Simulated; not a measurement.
# Single-point calculation, with input and output: Li$_{2}$Nb$_{2}$O$_{7}$ (charge −2)

Li$_{2}$Nb$_{2}$O$_{7}$ (defect cell, 11 atoms in the cell, total charge −2), computed with DFT LDA, scalar-relativistic, plane waves, PAW, PAW set soft_1, no spin polarisation.

The structure derives from an entry of the Crystallography Open Database. Figures and captions count atoms from 1; the log counts them from 0 in places.

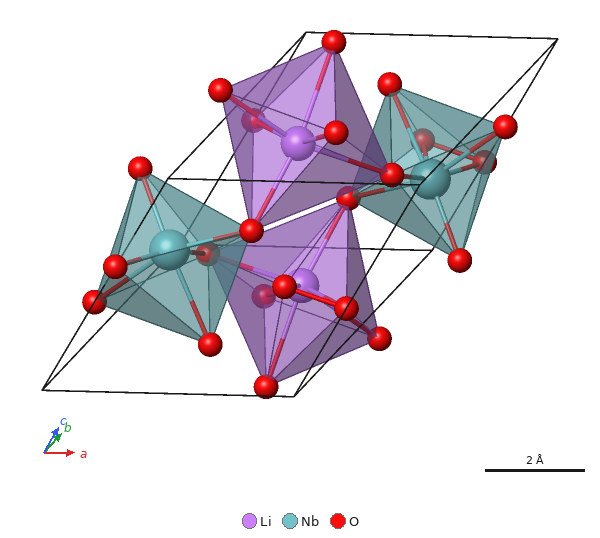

Figure 1. The structure as given in the input (polyhedral view of the reduced cell, seen at an oblique angle; polyhedra are completed across the faces of the cell).

**The input**
```yaml
crystal:
  lattice:
    - [2.5726161395, 1.4853006207, 4.6202390281]
    - [-2.5726161395, 1.4853006207, 4.6202390281]
    - [0.0, -2.9706012413, 4.6202390281]
  atoms:
    - { symbol: Li, position: [0.3566558827, 0.3566558827, 0.3566558827] }
    - { symbol: Li, position: [0.6433441173, 0.6433441173, 0.6433441173] }
    - { symbol: Nb, position: [0.1440506239, 0.1440506239, 0.1440506239] }
    - { symbol: Nb, position: [0.8559493761, 0.8559493761, 0.8559493761] }
    - { symbol: O, position: [0.560264296, 0.9564713529, 0.219967447] }
    - { symbol: O, position: [0.219967447, 0.560264296, 0.9564713529] }
    - { symbol: O, position: [0.9564713529, 0.219967447, 0.560264296] }
    - { symbol: O, position: [0.439735704, 0.0435286471, 0.780032553] }
    - { symbol: O, position: [0.780032553, 0.439735704, 0.0435286471] }
    - { symbol: O, position: [0.0435286471, 0.780032553, 0.439735704] }
    - { symbol: O, position: [-0.2432891091, 1.2432147969, 0.3407461437] }
total_charge: -2
basis:
  ecutwfc: 420
kpoints:
  mp_grid: { grid: [6, 6, 6] }
hamiltonian:
  xc: lda
  pseudopotentials: { kind: paw, paw: { folder: soft_1 } }
scf:
  occupations: { method: gaussian, width: 0.05 }
output:
  forces: true
  stress: true
  eigenvalues: true
  write_density: true
  write_potential: true
  elf: true
  volumetric_format: npy
```

Machine: 4 threads of Arm Neoverse V2, 24 GiB of memory available, shared host.

Command:
```bash
dft run input.yaml --threads 4 --pin off --max-ram 8192MiB --backend cpu --events-out ev --progress --plain --runs-dir out
```

**What the program printed**
```
Warning: [file] the record states the generating functional pbe (its physics header spells it `PBE`), which answers neither for hamiltonian.xc's functional nor for the lda family's — results may be inconsistent (PPs are generated against a specific XC)
Warning: [file] the record states the generating functional pbe (its physics header spells it `PBE`), which answers neither for hamiltonian.xc's functional nor for the lda family's — results may be inconsistent (PPs are generated against a specific XC)
Warning: [file] the record states the generating functional pbe (its physics header spells it `PBE`), which answers neither for hamiltonian.xc's functional nor for the lda family's — results may be inconsistent (PPs are generated against a specific XC)
Engine: dft, aarch64-unknown-linux-gnu
Pseudopotentials: kind: paw
Pseudopotential: Li, paw, valence charge 3, recommended cutoff 420 eV (normal), [file]
Pseudopotential: Nb, paw, valence charge 13, recommended cutoff 420 eV (normal), [file]
Pseudopotential: O, paw, valence charge 6, recommended cutoff 420 eV (normal), [file]
Functional definition: SPW92
  exchange = slater_x
  correlation = pw_c
Crystal: 11 atoms, lattice volume = 105.927 Å³
Basis set: ecut = 420 eV, 2079 PW (Γ)
Bands: 49, of which v1, the nominal top of the filled ones, is band 38 counted from 1 (37 counted from 0)
Symmetry: 1 space group operations
Space group: P1 (ITA 1), of the structure as read, at distance tolerance 4.7e-5 Å
k-points: 112 of 216 (time reversal used)
Non-local potential: Li, projectors of the file, l = 0: 3, l = 1: 2, l = 2: 1
Non-local potential: Nb, projectors of the file, l = 0: 3, l = 1: 2, l = 2: 2, l = 3: 1
Non-local potential: O, projectors of the file, l = 0: 2, l = 1: 2, l = 2: 1
PAW form: soft (Blöchl's): semilocal exchange-correlation on the pseudo side does not see the compensation charge
PAW frozen core: Nb, regenerated for the run's functional, and the local potential with it (the file was generated under x = pbe(κ = 0.804, μ = 0.2195149727645171), c = pbe(β = 0.06672455060314922))
PAW frozen core: O, regenerated for the run's functional, and the local potential with it (the file was generated under x = pbe(κ = 0.804, μ = 0.2195149727645171), c = pbe(β = 0.06672455060314922))
PAW one-centre angular grid: Li, 110 points (default); XC on 64 Gauss nodes
PAW one-centre angular grid: Nb, 590 points (default); XC on 64 Gauss nodes
PAW one-centre angular grid: O, 110 points (default); XC on 64 Gauss nodes
Initial density: superposition of atomic densities (chi_scale 0.1, normalization cell, long waves kept (reshape's long-wave potential 0.03 eV rms))
Initial wavefunctions: pseudopotential atomic-orbital guess
Functional: x = slater, c = lda
SCF iter   1: F=—  HF=-13155.876525 eV  |F-HF|=—  |Δ(HF+E_count)|=         —  Δρ=8.65e-2  dr2=9.38e0  ethr=3.10e-3  ⟨swp⟩=6.0  Hψ=22925  notcnv=0  defer=10
preconditioner: auto → Kerker (q_TF=auto, 2.581 Å⁻¹)  [metal: Δε(μ)=0.007 eV  Ē_g=13.466 eV  σ=0.050 eV  W_gap=0.08  n_scr=26 (ndim 8)  ℏωp=27.0 eV  f_vac=0.000  D(μ)=5.61/eV (n_scr^D=58)]
SCF iter   2: F=—  HF=-13154.613578 eV  |F-HF|=—  |Δ(HF+E_count)|=    1.26e0  Δρ=4.72e-2  dr2=3.40e0  ethr=3.10e-3  ⟨swp⟩=2.5  Hψ=10408  notcnv=0  defer=515
SCF iter   3: F=—  HF=-13153.787694 eV  |F-HF|=—  |Δ(HF+E_count)|=   8.26e-1  Δρ=9.92e-3  dr2=2.81e-1  ethr=3.10e-3  ⟨swp⟩=3.0  Hψ=9345  notcnv=0  defer=505
SCF iter   4: F=—  HF=-13153.701936 eV  |F-HF|=—  |Δ(HF+E_count)|=   8.58e-2  Δρ=3.82e-3  dr2=3.36e-2  ethr=3.70e-4  ⟨swp⟩=2.7  Hψ=7475  notcnv=0  defer=474
SCF iter   5: F=—  HF=-13153.691205 eV  |F-HF|=—  |Δ(HF+E_count)|=   1.07e-2  Δρ=1.16e-3  dr2=2.42e-3  ethr=4.42e-5  ⟨swp⟩=2.2  Hψ=7915  notcnv=0  defer=472
SCF iter   6: F=—  HF=-13153.690669 eV  |F-HF|=—  |Δ(HF+E_count)|=   5.36e-4  Δρ=3.55e-4  dr2=2.02e-4  ethr=3.18e-6  ⟨swp⟩=2.4  Hψ=7922  notcnv=0  defer=472
SCF iter   7: F=—  HF=-13153.690626 eV  |F-HF|=—  |Δ(HF+E_count)|=   4.30e-5  Δρ=1.41e-4  dr2=2.93e-5  ethr=2.66e-7  ⟨swp⟩=2.4  Hψ=7932  notcnv=0  defer=472
SCF iter   8: F=—  HF=-13153.690621 eV  |F-HF|=—  |Δ(HF+E_count)|=   4.30e-6  Δρ=4.39e-5  dr2=3.59e-6  ethr=3.86e-8  ⟨swp⟩=2.4  Hψ=7833  notcnv=0  defer=472
SCF iter   9: F=—  HF=-13153.690621 eV  |F-HF|=—  |Δ(HF+E_count)|=   6.99e-7  Δρ=1.55e-5  dr2=4.20e-7  ethr=4.72e-9  ⟨swp⟩=2.4  Hψ=7478  notcnv=0  defer=472
SCF iter  10: F=-13153.690620 eV  HF=-13153.690620 eV  |F-HF|=5.66e-8  |Δ(HF+E_count)|=   1.01e-7  Δρ=6.61e-6  dr2=7.94e-8  ethr=1.32e-10  ⟨swp⟩=16.1  Hψ=37754  notcnv=0
SCF 1 converged in 10 iterations: F = -13153.690620 eV  dr2 = 7.94e-8
  greatest PAW one-centre occupation: 1.000 electrons in one spin orbital (limit 2), on the Li atom at site 0 (counted from 0), in its partial waves of l = 0
```

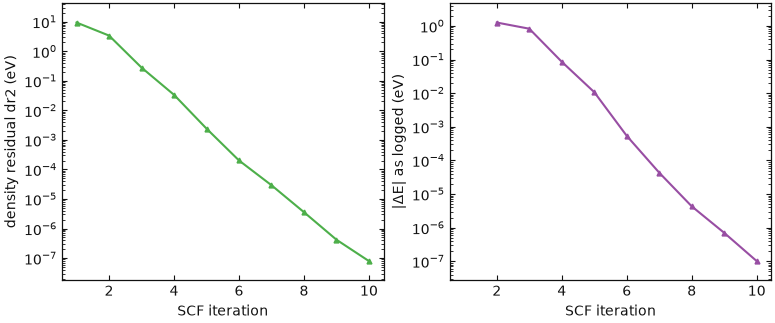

Figure 2. Convergence of the self-consistent field: density residual dr2 and size of the energy change against the SCF iteration. The residual falls at every step.

```
SCF converged after 10 iterations
Free energy (F): -13153.690620 eV
Harris-Foulkes:  -13153.690620 eV  (|F-HF|=5.66e-8)
Internal energy: -13153.684837 eV  (E = F + TS)
E sigma→0 (E₀):  -13153.687729 eV
Entropy (-TS):   -0.005783 eV (-0.526 meV/atom)
Fermi energy:    12.542750 eV
--- Per-component energies (eV) ---
  E_band       = -448.521755
  E_kinetic    = 2035.586723
  E_local      = -4936.697969  (includes V_loc(G=0)·N_el)
  E_nonlocal   = 549.339763
  E_hartree    = 1797.932991
  E_xc         = -869.854569
  E_vxc        = -1096.426024  (∫ρ·V_xc dr)
  E_paw        = -7061.274151  (= ΣΔE_a)
  E_vpaw       = -596.192407  (= ΣTr[D̂ρ^β])
  E_aug_tail   = 0.006282  (compensation charges beyond the density's cutoff)
  E_ewald      = -4670.253744
  E_core_change = 1.529838  (= ΣΔE_core)
  E_smearing   = -0.005783  (= −TS)
  E_closure    = 0.000000  (closes the sum)
  E_deformation_potential = -36.970342  (in the stress; not in F)
  Σ components = -13153.690620   (vs F -13153.690620, Δ=0.00e0)
--- Forces (eV/Å), atoms counted from 1 ---
  atom   1  Li    -0.37367939    -0.60999830    -0.46940636
  atom   2  Li    -0.10574401     0.26521613     0.01091625
  atom   3  Nb    10.19049114     5.26284876     6.38274898
  atom   4  Nb    -0.01350610     1.14254261    -0.73512830
  atom   5  O     -0.58892092    -1.86395006     0.84232804
  atom   6  O      1.64470885     0.85536641     1.36128708
  atom   7  O      0.14495966     0.20896421     5.50717191
  atom   8  O      0.57788633    -0.44625706    -1.63501374
  atom   9  O     -5.95904947     6.50997128    -4.40051275
  atom  10  O      4.84474650    -2.60931986    -2.03897893
  atom  11  O    -10.36193012    -8.71550336    -4.82544687
  max |Σ_I F_I| component: 1.19e-4 eV/Å
--- Stress (GPa, compression-positive) ---
       34.396861       2.533995      11.378757
        2.533990      35.666452       0.256644
       11.378759       0.256646      11.434072
  P = ⅓ Tr σ = 27.1658 GPa (271.658 kbar)
--- Band table (eV; the first three rows and the last of 112) ---
  k-point 0: bands = ["-44.7745", "-44.4444", "-34.5124", "-34.3682", "-23.1164", "-21.5720", "-21.1939", "-20.9244", "-20.8620", "-20.6574", "-14.2020", "-8.7713", "-7.8854", "-7.5278", "-7.2475", "-7.0597", "-6.0558", "0.8099", "1.1126", "2.0095", "3.6780", "4.1233", "4.5628", "4.6376", "4.6752", "5.0584", "5.3557", "5.9804", "6.2763", "6.6209", "6.8290", "6.9849", "7.1561", "7.5212", "7.7183", "8.4776", "9.3482", "12.5182", "12.8256", "13.0882", "13.3260", "13.4530", "14.6639", "15.1425", "16.1796", "16.6943", "17.0798", "17.4139", "17.8378"]
  k-point 1: bands = ["-44.7722", "-44.4469", "-34.5123", "-34.3683", "-23.1230", "-21.5575", "-21.1912", "-20.9295", "-20.8772", "-20.6508", "-14.1836", "-8.7152", "-7.9020", "-7.6144", "-7.2038", "-7.0420", "-6.0813", "0.6442", "1.1638", "1.9470", "3.7870", "4.0951", "4.3255", "4.5481", "5.0249", "5.2706", "5.4639", "5.7452", "6.3271", "6.5339", "6.7276", "7.0405", "7.2877", "7.5508", "7.7561", "8.3165", "9.3580", "12.4418", "12.7152", "13.1384", "13.4175", "13.5817", "14.6739", "15.2922", "15.9740", "16.6326", "17.1357", "17.3051", "18.0844"]
  k-point 2: bands = ["-44.7674", "-44.4518", "-34.5121", "-34.3685", "-23.1361", "-21.5224", "-21.1878", "-21.0014", "-20.8327", "-20.6554", "-14.1483", "-8.5161", "-7.8795", "-7.7881", "-7.4437", "-6.9274", "-6.0052", "0.3120", "1.2016", "1.8691", "3.9716", "4.0656", "4.4220", "4.5594", "5.0836", "5.3069", "5.5023", "5.7864", "6.2499", "6.4301", "6.9585", "7.1650", "7.2587", "7.5247", "7.6861", "8.1006", "9.4113", "12.4065", "12.5520", "13.1326", "13.5141", "13.7837", "14.7697", "15.4119", "15.7441", "16.4894", "17.1701", "17.3897", "18.3792"]
  k-point 111: bands = ["-44.7742", "-44.4447", "-34.5124", "-34.3684", "-23.1189", "-21.5754", "-21.1956", "-20.9393", "-20.8594", "-20.6446", "-14.1802", "-8.6176", "-7.9179", "-7.5605", "-7.3790", "-7.0664", "-6.0214", "0.7723", "1.4354", "2.0121", "3.8842", "4.0814", "4.3890", "4.5958", "4.7573", "4.9795", "5.1819", "5.6535", "5.9456", "6.5121", "6.7929", "7.1630", "7.2927", "7.3007", "7.4242", "8.4650", "9.6235", "12.4760", "12.9657", "13.1219", "13.4733", "13.6211", "14.9431", "15.9006", "16.3835", "16.7316", "16.9137", "17.2265", "17.5684"]
```

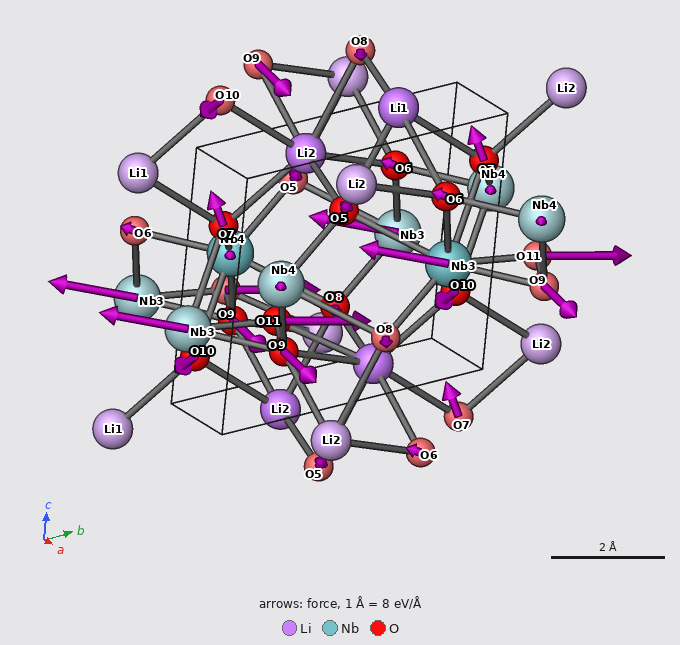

Figure 3. Forces on the atoms as pink arrows (ball-and-stick view of the reduced cell, seen slightly off an axis; neighbours outside the cell are drawn fainter; atoms are numbered from 1 in the order of the input); the smallest are left out. The largest act on O11 (14.37 eV/Å); Nb3 (13.13 eV/Å); O9 (9.86 eV/Å); O10 (5.87 eV/Å), among others. The geometry is not a stationary point of this energy.

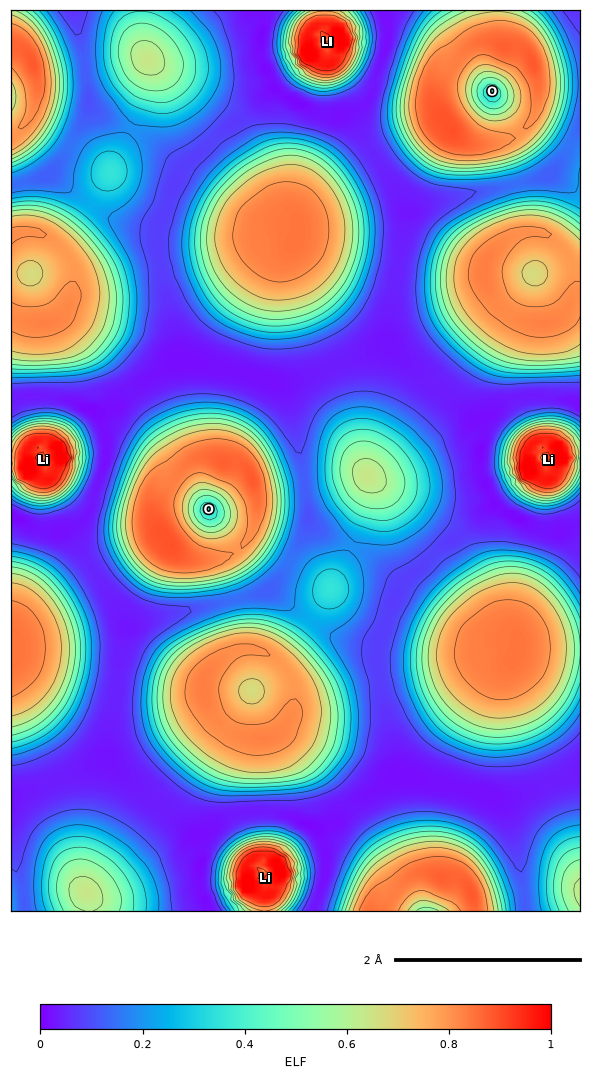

Figure 4. Electron localisation function on the (001) plane of the calculation cell. Li–O (1.88 Å): the ELF is about 0.50 at the midpoint. The strong features right at Li lie inside the PAW spheres (semicore, d or f shells) and say nothing about bonding. Core electrons are frozen (PAW), so the fields are smoothed inside the atomic spheres.

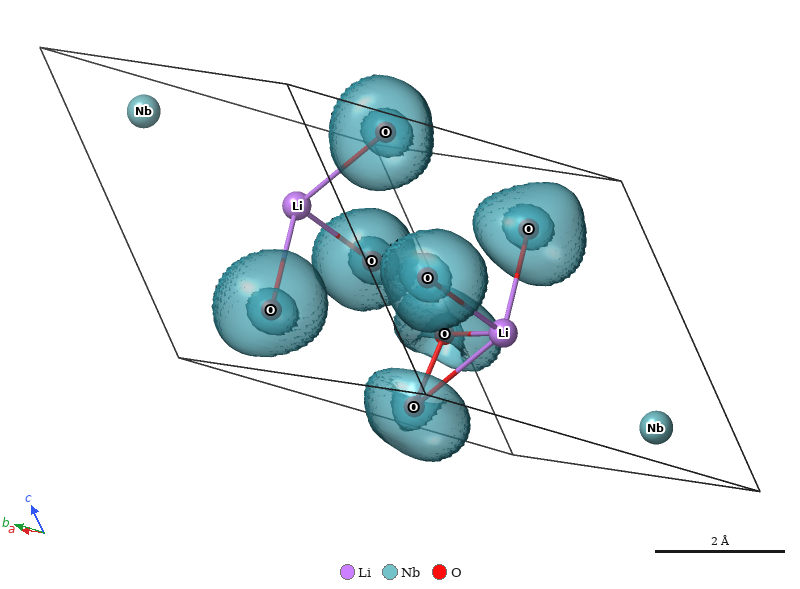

Figure 5. Isosurface of the ELF at 0.7 (cyan), seen at an oblique angle. Core shells and regions of very low density are left out. Sticks mark near contacts. The outline is the calculation cell. Profiles from the grid: O–O (1.34 Å): the ELF peaks at about 0.70 between the atoms. Nb–O (1.66 Å): the ELF peaks at about 0.80 in the valence shell of O, 0.5 Å from its nucleus, and drops to about 0.40 between the two atoms.

**Results in brief**

| quantity | value |
| --- | --- |
| outcome | converged |
| electrons treated | 76 |
| free energy | −13153.6906 eV |
| Fermi energy | 12.543 eV |
| gap on the k-point mesh | none (metallic) |
| pressure | 27.17 GPa |
| largest force (length of the vector) | 14.374 eV/Å |
| wall time | 23 s (CPU time 91 s) |
| peak memory | 0.69 GiB |

**Remarks**

The program warns: the PAW datasets were made with another functional.
